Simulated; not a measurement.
# Electron bands of GaS

A single layer of GaS with a hexagonal cell, 4.6 Å from its lowest to its highest nuclei, with a = 3.592 Å in the plane. These bands were calculated with the PBE functional (a plane-wave cutoff of 420 eV and 6 × 6 × 1 k-points). Dots are the computed points. Zero is the top of the valence band.

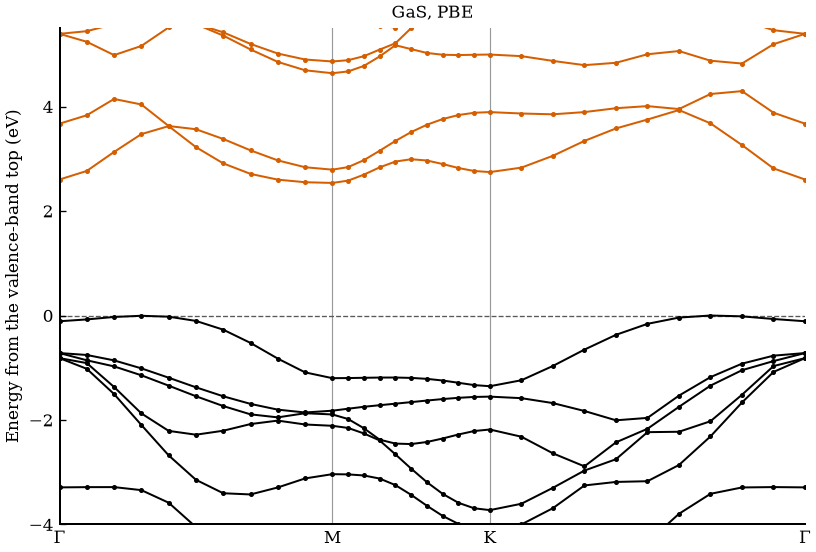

Along this path the valence-band top lies between Γ and K (about 30 % of the way from Γ) and the conduction-band bottom at M. The gap between them is 2.54 eV and indirect; the smallest vertical gap is 2.71 eV, at Γ. Another maximum, between Γ and M (about 30 % of the way from Γ), lies only 5 meV lower. PBE as a rule gives too small a gap, so the measured one is probably larger.

Cost of the run (SCF and bands, PBE, GaS, 4 atoms, k-mesh 6×6×1, cutoff 420 eV): 4.7 s of wall time on 4 threads of Arm Neoverse V2, shared host.
